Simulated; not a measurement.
# Sr5Bi3 (Pnma): relaxation for a chemical potential

A reference phase for chemical potentials: Sr5Bi3 (Pnma).

Calculated with an electronic-structure code; plane-wave PAW DFT, r2SCAN; relaxation of a reference phase for chemical potentials; PAW set soft_1.

## (1) Set-up

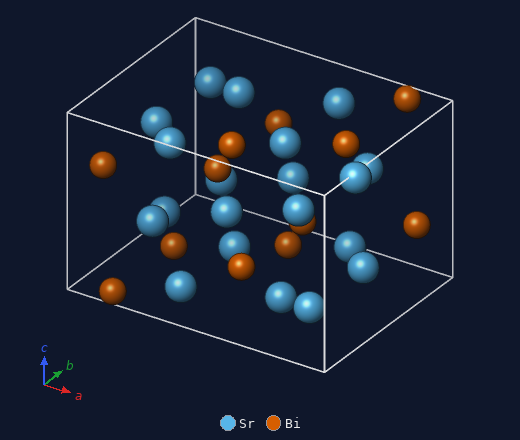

The cell as given, from a free direction (strontium blue, bismuth orange).

## (2) Reference phase

Lattice and positions are set free, within the symmetry that the program keeps.

r2scan/input.yaml reads:

```yaml
crystal:
  lattice:
    - [13.6103362, 0.0, 0.0]
    - [0.0, 10.2703208, 0.0]
    - [0.0, 0.0, 8.9493945]
  atoms:
    - { symbol: Sr, position: [0.57847086, 0.54033902, 0.80843816] }
    - { symbol: Sr, position: [0.07847085, 0.95966098, 0.69156184] }
    - { symbol: Sr, position: [0.42152914, 0.04033902, 0.19156184] }
    - { symbol: Sr, position: [0.92152914, 0.45966098, 0.30843816] }
    - { symbol: Sr, position: [0.42152914, 0.45966098, 0.19156184] }
    - { symbol: Sr, position: [0.92152914, 0.04033902, 0.30843816] }
    - { symbol: Sr, position: [0.57847086, 0.95966098, 0.80843816] }
    - { symbol: Sr, position: [0.07847085, 0.54033902, 0.69156184] }
    - { symbol: Sr, position: [0.72544538, 0.75, 0.17752054] }
    - { symbol: Sr, position: [0.22544538, 0.75, 0.32247946] }
    - { symbol: Sr, position: [0.27455462, 0.25, 0.82247946] }
    - { symbol: Sr, position: [0.77455462, 0.25, 0.67752054] }
    - { symbol: Sr, position: [0.50470178, 0.75, 0.46407836] }
    - { symbol: Sr, position: [0.00470178, 0.75, 0.03592164] }
    - { symbol: Sr, position: [0.49529822, 0.25, 0.53592164] }
    - { symbol: Sr, position: [0.99529822, 0.25, 0.96407836] }
    - { symbol: Sr, position: [0.79328328, 0.75, 0.6519901] }
    - { symbol: Sr, position: [0.29328328, 0.75, 0.8480099] }
    - { symbol: Sr, position: [0.20671672, 0.25, 0.3480099] }
    - { symbol: Sr, position: [0.70671672, 0.25, 0.1519901] }
    - { symbol: Bi, position: [0.98486344, 0.75, 0.42402646] }
    - { symbol: Bi, position: [0.48486344, 0.75, 0.07597354] }
    - { symbol: Bi, position: [0.01513656, 0.25, 0.57597354] }
    - { symbol: Bi, position: [0.51513656, 0.25, 0.92402646] }
    - { symbol: Bi, position: [0.82904966, 0.51166287, 0.93661937] }
    - { symbol: Bi, position: [0.32904965, 0.98833713, 0.56338063] }
    - { symbol: Bi, position: [0.17095034, 0.01166287, 0.06338063] }
    - { symbol: Bi, position: [0.67095034, 0.48833713, 0.43661937] }
    - { symbol: Bi, position: [0.17095034, 0.48833713, 0.06338063] }
    - { symbol: Bi, position: [0.67095034, 0.01166287, 0.43661937] }
    - { symbol: Bi, position: [0.82904966, 0.98833713, 0.93661937] }
    - { symbol: Bi, position: [0.32904965, 0.51166287, 0.56338063] }
basis:
  ecutwfc: 500
  xc_grid: 2
hamiltonian:
  xc: r2scan
  pseudopotentials: { kind: paw, paw: { folder: soft_1 } }
kpoints:
  mp_grid: { grid: [3, 4, 5] }
scf:
  occupations: { method: fermi_dirac, width: 0.05 }
  max_iter: 150
output:
  forces: true
  stress: true
relax:
  f_tol: 0.01
  max_steps: 60
  cell: {}
checkpoint:
  write: "../r2scan.run"
  compress: false
  write_wavefunctions: false
  write_every: 100000
```

Command:

```console
> dft run input.yaml --threads 4 --pin off --max-ram 6594MiB --backend cpu --events-out ev --progress --plain --runs-dir out
```

Numbers of over 12 decimals in the logs are rounded to 6 here.

Output:

```text
[... repeated set-up lines and file paths are left out, and long positions are rounded to six places ...]
Engine: dft, aarch64-unknown-linux-gnu
Pseudopotentials: kind: paw
Pseudopotential: Sr, paw, valence charge 10, recommended cutoff 500 eV (meta_gga), soft_1/Sr.paw
Pseudopotential: Bi, paw, valence charge 15, recommended cutoff 500 eV (meta_gga), soft_1/Bi.paw
Functional definition: r2SCAN
  parameter k0 = 0.174
  parameter k1 = 0.065
  parameter a1 = 4.9479
  exchange = r2scan_x(k0 = k0, k1 = k1, a1 = a1)
  correlation = r2scan_c
Crystal: 32 atoms, lattice volume = 1250.969 Å³
Basis set: ecut = 500 eV, 31785 PW (Γ), exchange–correlation on 200×150×144 points (8 copies of the dense FFT grid, shifted against one another)
Bands: 228, of which v1, the nominal top of the filled ones, is band 190 counted from 1 (189 counted from 0)
Symmetry: 8 space group operations
Space group: Pnma (ITA 62), of the structure as read, at distance tolerance 1.1e-4 Å
k-points: 18 of 60
Non-local potential: Sr, projectors of the file, l = 0: 3, l = 1: 2, l = 2: 2
Non-local potential: Bi, projectors of the file, l = 0: 2, l = 1: 2, l = 2: 2, l = 3: 1
PAW form: soft (Blöchl's): semilocal exchange-correlation on the pseudo side does not see the compensation charge
PAW frozen core: Sr, regenerated for the run's functional (the file was generated under x = pbe(κ = 0.804, μ = 0.219515), c = pbe(β = 0.066725))
PAW frozen core: Bi, regenerated for the run's functional (the file was generated under x = pbe(κ = 0.804, μ = 0.219515), c = pbe(β = 0.066725))
PAW one-centre angular grid: Sr, 302 points (default); XC on 160 Gauss nodes
PAW one-centre angular grid: Bi, 590 points (default); XC on 160 Gauss nodes
Initial density: superposition of atomic densities (chi_scale 0.1, normalization cell, long waves kept (reshape's long-wave potential 0.01 eV rms))
Initial wavefunctions: pseudopotential atomic-orbital guess
Functional: x = r2scan, c = r2scan; τ floored in thin density (d = 2e-4 eV/Å³)
SCF iter   1: F=—  HF=-220099.578465 eV  |F-HF|=—  |Δ(HF+E_count)|=         —  Δρ=3.00e-2  dr2=2.33e1  dr2_τ=6.38e-1  ethr=3.10e-3  ⟨swp⟩=11.2  Hψ=22908  notcnv=0  defer=128
preconditioner: auto → Kerker (q_TF=auto, 2.237 Å⁻¹)  [metal: Δε(μ)=0.003 eV  Ē_g=5.325 eV  σ=0.050 eV  W_gap=0.02  n_scr=228 (ndim 8)  ℏωp=10.5 eV  f_vac=0.000  D(μ)=23.26/eV (n_scr^D=122)]
SCF iter   2: F=—  HF=-220096.529898 eV  |F-HF|=—  |Δ(HF+E_count)|=    3.05e0  Δρ=1.65e-2  dr2=6.64e0  dr2_τ=6.44e-2  ethr=3.10e-3  ⟨swp⟩=3.0  Hψ=8445  notcnv=0  defer=317
SCF iter   3: F=—  HF=-220096.164143 eV  |F-HF|=—  |Δ(HF+E_count)|=   3.66e-1  Δρ=4.45e-3  dr2=5.00e-1  dr2_τ=6.26e-3  ethr=1.75e-3  ⟨swp⟩=4.5  Hψ=8263  notcnv=0  defer=317
SCF iter   4: F=—  HF=-220096.364193 eV  |F-HF|=—  |Δ(HF+E_count)|=   2.00e-1  Δρ=1.64e-3  dr2=1.15e-1  dr2_τ=6.03e-4  ethr=1.32e-4  ⟨swp⟩=3.0  Hψ=6139  notcnv=0  defer=325
SCF iter   5: F=—  HF=-220096.385251 eV  |F-HF|=—  |Δ(HF+E_count)|=   2.11e-2  Δρ=4.49e-4  dr2=8.06e-3  dr2_τ=1.39e-4  ethr=3.02e-5  ⟨swp⟩=3.1  Hψ=5301  notcnv=0  defer=325
SCF iter   6: F=—  HF=-220096.386887 eV  |F-HF|=—  |Δ(HF+E_count)|=   1.64e-3  Δρ=1.78e-4  dr2=1.46e-3  dr2_τ=2.74e-5  ethr=2.12e-6  ⟨swp⟩=2.9  Hψ=4940  notcnv=0  defer=325
SCF iter   7: F=—  HF=-220096.387132 eV  |F-HF|=—  |Δ(HF+E_count)|=   2.44e-4  Δρ=5.55e-5  dr2=1.73e-4  dr2_τ=1.92e-6  ethr=3.83e-7  ⟨swp⟩=2.6  Hψ=6518  notcnv=0  defer=325
SCF iter   8: F=—  HF=-220096.387123 eV  |F-HF|=—  |Δ(HF+E_count)|=   8.30e-6  Δρ=2.18e-5  dr2=1.82e-5  dr2_τ=2.93e-7  ethr=4.56e-8  ⟨swp⟩=2.1  Hψ=5003  notcnv=0  defer=325
SCF iter   9: F=—  HF=-220096.385848 eV  |F-HF|=—  |Δ(HF+E_count)|=   1.28e-3  Δρ=8.68e-6  dr2=2.69e-6  dr2_τ=7.97e-8  ethr=4.78e-9  ⟨swp⟩=2.1  Hψ=6123  notcnv=0  defer=325
SCF iter  10: F=—  HF=-220096.385848 eV  |F-HF|=—  |Δ(HF+E_count)|=   3.56e-7  Δρ=3.85e-6  dr2=5.14e-7  dr2_τ=9.04e-9  ethr=7.08e-10  ⟨swp⟩=2.6  Hψ=6890  notcnv=0  defer=325
SCF iter  11: F=-220096.385848 eV  HF=-220096.385848 eV  |F-HF|=5.94e-9  |Δ(HF+E_count)|=   7.57e-8  Δρ=1.35e-6  dr2=5.04e-8  dr2_τ=2.15e-9  ethr=2.63e-11  ⟨swp⟩=6.3  Hψ=15528  notcnv=0
SCF 1 converged in 11 iterations: F = -220096.385848 eV  dr2 = 5.04e-8
  greatest PAW one-centre occupation: 0.989 electrons in one spin orbital (limit 2), on the Sr atom at site 15 (counted from 0), in its partial waves of l = 0
relax step   1: F+E_penalty+E_count = -220096.38584842 eV  Δ(F+E_penalty+E_count) = +0.000e0 eV  max|allowed force component| = 1.036e-1 eV/Å  Δτ_max = 0.0000 Å  P = -0.068 GPa  Ω = 1250.969 Å³  (11 SCF iters, dr2 threshold 1.00e-7 eV, accepted)
[... the SCF cycles and remarks between the steps are left out from here to the last step ...]
relax step   2: F+E_penalty+E_count = -220096.41625739 eV  Δ(F+E_penalty+E_count) = -3.041e-2 eV  max|allowed force component| = 5.751e-2 eV/Å  Δτ_max = 0.0569 Å  P = +0.033 GPa  Ω = 1248.911 Å³  energy of the carried Pulay correction = +6.971e-5 eV  (8 SCF iters, dr2 threshold 6.70e-7 eV, accepted)
relax step   3: F+E_penalty+E_count = -220096.42685705 eV  Δ(F+E_penalty+E_count) = -1.060e-2 eV  max|allowed force component| = 3.082e-2 eV/Å  Δτ_max = 0.0156 Å  P = +0.004 GPa  Ω = 1250.306 Å³  energy of the carried Pulay correction = +2.243e-5 eV  (7 SCF iters, dr2 threshold 2.07e-7 eV, accepted)
relax step   4: F+E_penalty+E_count = -220096.43529816 eV  Δ(F+E_penalty+E_count) = -8.441e-3 eV  max|allowed force component| = 1.619e-2 eV/Å  Δτ_max = 0.0456 Å  P = +0.030 GPa  Ω = 1252.095 Å³  energy of the carried Pulay correction = -3.811e-5 eV  (9 SCF iters, dr2 threshold 5.94e-8 eV, accepted)
relax step   5: F+E_penalty+E_count = -220096.43611183 eV  Δ(F+E_penalty+E_count) = -8.137e-4 eV  max|allowed force component| = 6.619e-3 eV/Å  Δτ_max = 0.0116 Å  P = -0.004 GPa  Ω = 1254.014 Å³  energy of the carried Pulay correction = -1.029e-4 eV  (8 SCF iters, dr2 threshold 1.64e-8 eV, accepted)
Basis set: ecut = 500 eV, 31819 PW (Γ), exchange–correlation on 216×150×144 points (8 copies of the dense FFT grid, shifted against one another)
Initial wavefunctions: pseudopotential atomic-orbital guess (no wavefunctions were taken with the density)
iter 1 solved again at ethr=5.81e-7 eV; its pass at ethr=3.10e-3 eV (dr2=2.21e-3 eV) is discarded
SCF iter   1: F=—  HF=-220096.435941 eV  |F-HF|=—  |Δ(HF+E_count)|=         —  Δρ=2.76e-5  dr2=2.17e-7  dr2_τ=1.61e-7  ethr=5.81e-7  ⟨swp⟩=5.1  Hψ=36096  notcnv=0
eigensolver tolerance schedule: the retry pair's looser diagonalisation over-reported the residual by 10151.23 of it (diagonalisation noise at an unbounded share of the residual, at the tolerance the schedule requests for it); [...]
SCF iter   2: F=—  HF=-220096.436171 eV  |F-HF|=—  |Δ(HF+E_count)|=   2.30e-4  Δρ=1.40e-5  dr2=5.76e-8  dr2_τ=7.07e-7  ethr=5.72e-11  ⟨swp⟩=4.8  Hψ=12952  notcnv=0
SCF iter   3: F=—  HF=-220096.436214 eV  |F-HF|=—  |Δ(HF+E_count)|=   4.38e-5  Δρ=2.57e-6  dr2=4.61e-9  dr2_τ=2.39e-8  ethr=1.52e-11  ⟨swp⟩=2.0  Hψ=7564  notcnv=0
SCF iter   4: F=—  HF=-220096.436216 eV  |F-HF|=—  |Δ(HF+E_count)|=   1.55e-6  Δρ=2.39e-7  dr2=1.04e-9  dr2_τ=4.45e-11  ethr=1.21e-12  ⟨swp⟩=2.0  Hψ=7564  notcnv=0
SCF iter   5: F=-220096.436216 eV  HF=-220096.436216 eV  |F-HF|=2.91e-11  |Δ(HF+E_count)|=   1.72e-9  Δρ=7.20e-8  dr2=1.93e-10  dr2_τ=4.10e-12  ethr=1.00e-12  ⟨swp⟩=5.7  Hψ=14069  notcnv=0
SCF 6 converged in 5 iterations: F = -220096.436216 eV  dr2 = 1.93e-10
relax step   6: F+E_penalty+E_count = -220096.43621585 eV  Δ(F+E_penalty+E_count) = -1.040e-4 eV  max|allowed force component| = 6.656e-3 eV/Å  Δτ_max = 0.0000 Å  P = -0.004 GPa  Ω = 1254.014 Å³  stress off target by 1.48e-2 GPa  SCF on the basis re-selected at this cell (its energy is not comparable with the rows above)  (5 SCF iters)
basis re-selected at this cell: Δ(F+E_penalty+E_count) = -1.040e-4 eV, ΔP = +0.000 GPa vs the last step (what re-selecting the basis moved, of the pressure what is left beyond the Pulay correction that the steps carried, after the strain that the cell walked [...]
SCF converged after 5 iterations
Free energy (F): -220096.436216 eV
Harris-Foulkes:  -220096.436216 eV  (|F-HF|=2.91e-11)
Internal energy: -220096.268233 eV  (E = F + TS)
E sigma→0 (E₀):  -220096.352224 eV
Entropy (-TS):   -0.167983 eV (-5.249 meV/atom)
Fermi energy:    8.222068 eV
--- Per-component energies (eV) ---
  E_band       = -3842.350791
  E_kinetic    = 7724.677648
  E_local      = -32289.065335  (includes V_loc(G=0)·N_el)
  E_nonlocal   = 9537.246829
  E_hartree    = 10276.144002
  E_xc         = -4954.719498
  E_vxc        = -5059.305094  (∫ρ·V_xc dr)
  E_paw        = -182548.768521  (= ΣΔE_a)
  E_vpaw       = -4597.436040  (= ΣTr[D̂ρ^β])
  E_aug_tail   = 0.001542  (compensation charges beyond the density's cutoff)
  E_vtau       = 289.241399  (kinetic-family band-sum trace: ∫τ·v_τ [+ j·A + Jᵃ·Aᵃ] dr)
  E_ewald      = -27849.368518
  E_core_change = 7.583616  (= ΣΔE_core)
  E_smearing   = -0.167983  (= −TS)
  E_closure    = -0.000000  (closes the sum)
  Σ components = -220096.436216   (vs F -220096.436216, Δ=0.00e0)
--- Forces (eV/Å), atoms counted from 1 ---
  atom   1  Sr    -0.00149575    -0.00161422    -0.00034586
  atom   2  Sr    -0.00149575     0.00161422     0.00034586
  atom   3  Sr     0.00149575    -0.00161422     0.00034586
  atom   4  Sr     0.00149575     0.00161422    -0.00034586
  atom   5  Sr     0.00149575     0.00161422     0.00034586
  atom   6  Sr     0.00149575    -0.00161422    -0.00034586
  atom   7  Sr    -0.00149575     0.00161422    -0.00034586
  atom   8  Sr    -0.00149575    -0.00161422     0.00034586
  atom   9  Sr     0.00135987     0.00000000     0.00326866
  atom  10  Sr     0.00135987    -0.00000000    -0.00326866
  atom  11  Sr    -0.00135987    -0.00000000    -0.00326866
  atom  12  Sr    -0.00135987     0.00000000     0.00326866
  atom  13  Sr     0.00542146     0.00000000     0.00665617
  atom  14  Sr     0.00542146    -0.00000000    -0.00665617
  atom  15  Sr    -0.00542146    -0.00000000    -0.00665617
  atom  16  Sr    -0.00542146     0.00000000     0.00665617
  atom  17  Sr     0.00139819    -0.00000000    -0.00046402
  atom  18  Sr     0.00139819    -0.00000000     0.00046402
  atom  19  Sr    -0.00139819     0.00000000     0.00046402
  atom  20  Sr    -0.00139819     0.00000000    -0.00046402
  atom  21  Bi    -0.00131331    -0.00000000    -0.00270677
  atom  22  Bi    -0.00131331    -0.00000000     0.00270677
  atom  23  Bi     0.00131331     0.00000000     0.00270677
  atom  24  Bi     0.00131331     0.00000000    -0.00270677
  atom  25  Bi    -0.00141757    -0.00183428    -0.00102113
  atom  26  Bi    -0.00141757     0.00183428     0.00102113
  atom  27  Bi     0.00141757    -0.00183428     0.00102113
  atom  28  Bi     0.00141757     0.00183428    -0.00102113
  atom  29  Bi     0.00141757     0.00183428     0.00102113
  atom  30  Bi     0.00141757    -0.00183428    -0.00102113
  atom  31  Bi    -0.00141757     0.00183428    -0.00102113
  atom  32  Bi    -0.00141757    -0.00183428     0.00102113
  max |Σ_I F_I| component: 1.95e-18 eV/Å
--- Stress (GPa, compression-positive) ---
        0.008469      -0.000000       0.000000
        0.000000      -0.014759      -0.000000
        0.000000      -0.000000      -0.006657
  P = ⅓ Tr σ = -0.0043 GPa (-0.043 kbar)
--- Relaxed structure (5 steps of the walk, 5 accepted, 1 SCFs on fresh bases) ---
  F+E_penalty+E_count = -220096.43621585 eV   max|allowed force component| = 6.656e-3 eV/Å   (the final SCF, on the basis selected at the relaxed cell)
  cell:  # Å, volume = 1254.0136 Å³
    - [13.721785, 0, 0]
    - [0, 10.257988, 0]
    - [0, 0, 8.909010]
  atoms:
    - { symbol: Sr, position: [0.583558, 0.538205, 0.813035] }
    - { symbol: Sr, position: [0.083558, 0.961795, 0.686965] }
    - { symbol: Sr, position: [0.416442, 0.038205, 0.186965] }
    - { symbol: Sr, position: [0.916442, 0.461795, 0.313035] }
    - { symbol: Sr, position: [0.416442, 0.461795, 0.186965] }
    - { symbol: Sr, position: [0.916442, 0.038205, 0.313035] }
    - { symbol: Sr, position: [0.583558, 0.961795, 0.813035] }
    - { symbol: Sr, position: [0.083558, 0.538205, 0.686965] }
    - { symbol: Sr, position: [0.723924, 0.75, 0.180456] }
    - { symbol: Sr, position: [0.223924, 0.75, 0.319544] }
    - { symbol: Sr, position: [0.276076, 0.25, 0.819544] }
    - { symbol: Sr, position: [0.776076, 0.25, 0.680456] }
    - { symbol: Sr, position: [0.502901, 0.75, 0.464121] }
    - { symbol: Sr, position: [0.002901, 0.75, 0.035879] }
    - { symbol: Sr, position: [0.497099, 0.25, 0.535879] }
    - { symbol: Sr, position: [0.997099, 0.25, 0.964121] }
    - { symbol: Sr, position: [0.797689, 0.75, 0.657243] }
    - { symbol: Sr, position: [0.297689, 0.75, 0.842757] }
    - { symbol: Sr, position: [0.202311, 0.25, 0.342757] }
    - { symbol: Sr, position: [0.702311, 0.25, 0.157243] }
    - { symbol: Bi, position: [0.986743, 0.75, 0.426697] }
    - { symbol: Bi, position: [0.486743, 0.75, 0.073303] }
    - { symbol: Bi, position: [0.013257, 0.25, 0.573303] }
    - { symbol: Bi, position: [0.513257, 0.25, 0.926697] }
    - { symbol: Bi, position: [0.827930, 0.509196, 0.944348] }
    - { symbol: Bi, position: [0.327930, 0.990804, 0.555652] }
    - { symbol: Bi, position: [0.172070, 0.009196, 0.055652] }
    - { symbol: Bi, position: [0.672070, 0.490804, 0.444348] }
    - { symbol: Bi, position: [0.172070, 0.490804, 0.055652] }
    - { symbol: Bi, position: [0.672070, 0.009196, 0.444348] }
    - { symbol: Bi, position: [0.827930, 0.990804, 0.944348] }
    - { symbol: Bi, position: [0.327930, 0.509196, 0.555652] }
```

Run time: 18 min. Hardware: 4 threads of Arm Neoverse V2, shared host; peak memory 5.2 GiB; 68 min of CPU time.

The steps of the relaxation:

```csv
step,energy less that of the first step (eV),largest force component (eV/Å),pressure (GPa),volume (Å³)
1,0.0000,0.1036,-0.07,1250.97
2,-0.0304,0.0575,0.03,1248.91
3,-0.0410,0.0308,0.00,1250.31
4,-0.0494,0.0162,0.03,1252.10
5,-0.0503,0.0066,0.00,1254.01
6*,-0.0504,0.0067,0.00,1254.01
```

Relaxation steps marked * repeat the geometry before them on a plane-wave basis chosen anew for their cell, so energy and pressure can jump there.

Forces are held to the 8 operations that the run works with; a distortion that breaks them can't arise in this run.

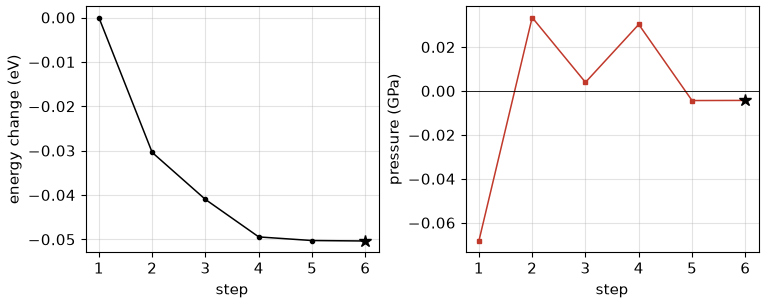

Energy and pressure along the relaxation. Stars mark steps on a basis chosen anew.

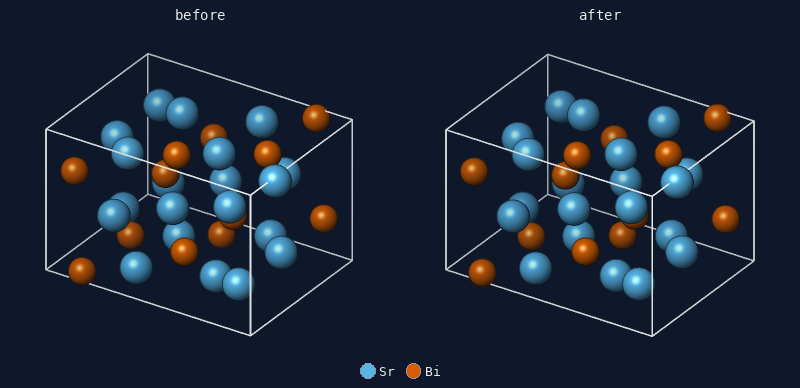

The structure before and after the relaxation, drawn at the same scale.

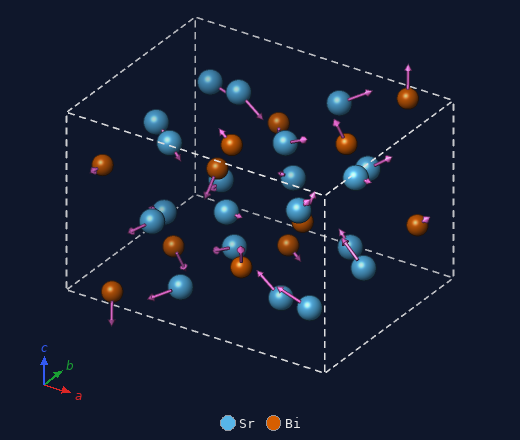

Displacements in the relaxation, exaggerated, measured against the changing cell; the longest in the cell stands for 0.08 Å.

```
conventional cell, symmetrised  before   after  change
                         a (Å)  13.610  13.722  +0.8 %
                         b (Å)  10.270  10.258  -0.1 %
                         c (Å)   8.949   8.909  -0.5 %
              volume (Å³/atom)   39.09   39.19  +0.2 %
```

The atoms that moved most (Å, as changes of fractional coordinates times the final cell):

| atom | dx | dy | dz | length |
| --- | --- | --- | --- | --- |
| Sr2 | 0.070 | 0.022 | -0.041 | 0.084 |
| Sr8 | 0.070 | -0.022 | -0.041 | 0.084 |
| Sr3 | -0.070 | -0.022 | -0.041 | 0.084 |
| Sr5 | -0.070 | 0.022 | -0.041 | 0.084 |
| Sr6 | -0.070 | -0.022 | 0.041 | 0.084 |
| Sr4 | -0.070 | 0.022 | 0.041 | 0.084 |
| Sr7 | 0.070 | 0.022 | 0.041 | 0.084 |
| Sr1 | 0.070 | -0.022 | 0.041 | 0.084 |

The relaxed structure:

```xyz
32
Lattice="13.7218 0.0000 0.0000 0.0000 10.2580 0.0000 0.0000 0.0000 8.9090" Properties=species:S:1:pos:R:3 pbc="T T T"
Sr    8.0075    5.5209    7.2433
Sr    1.1466    9.8661    6.1202
Sr    5.7143    0.3919    1.6657
Sr   12.5752    4.7371    2.7888
Sr    5.7143    4.7371    1.6657
Sr   12.5752    0.3919    2.7888
Sr    8.0075    9.8661    7.2433
Sr    1.1466    5.5209    6.1202
Sr    9.9335    7.6935    1.6077
Sr    3.0726    7.6935    2.8468
Sr    3.7883    2.5645    7.3013
Sr   10.6492    2.5645    6.0622
Sr    6.9007    7.6935    4.1349
Sr    0.0398    7.6935    0.3196
Sr    6.8211    2.5645    4.7741
Sr   13.6820    2.5645    8.5894
Sr   10.9457    7.6935    5.8554
Sr    4.0848    7.6935    7.5081
Sr    2.7761    2.5645    3.0536
Sr    9.6370    2.5645    1.4009
Bi   13.5399    7.6935    3.8015
Bi    6.6790    7.6935    0.6531
Bi    0.1819    2.5645    5.1076
Bi    7.0428    2.5645    8.2560
Bi   11.3607    5.2233    8.4132
Bi    4.4998   10.1637    4.9503
Bi    2.3611    0.0943    0.4958
Bi    9.2220    5.0347    3.9587
Bi    2.3611    5.0347    0.4958
Bi    9.2220    0.0943    3.9587
Bi   11.3607   10.1637    8.4132
Bi    4.4998    5.2233    4.9503
```

This step gave:

```
energy per atom on the program's zero : -6878.0110 eV
```

The relaxation ends with a largest force component of 0.0067 eV/Å and a pressure of 0.00 GPa.

## (3) Outcome

| Quantity | Value |
| --- | --- |
| formation energy from Sr (fcc) and Bi (A7 rhombohedral) | -1.054 eV/atom |
| volume per atom, start and end | 39.09 and 39.19 Å³ |
| cell vectors at the end, lengths | 13.722, 10.258, 8.909 Å |

The cell grew by 0.2 % in volume. From the first step to the last the energy fell by 0.050 eV, across changes of basis, and the largest move was 0.08 Å (Sr2 and 7 other atoms alike). The energy per atom is on the program's own zero and has a meaning only in differences between runs alike.

[Logs are printed without paths, hosts, clocks, repeated set-up lines and the standing remarks that a program may print on its own settings, such as how far it seeks lower states.]

[Elemental Th, Pa, Ac and Ra were run at their measured lattice, without relaxation.]

[Hosts, paths, dates, database ids (printed as entryN), source tags and the programs' standing remarks are cut or masked in the printed files.]
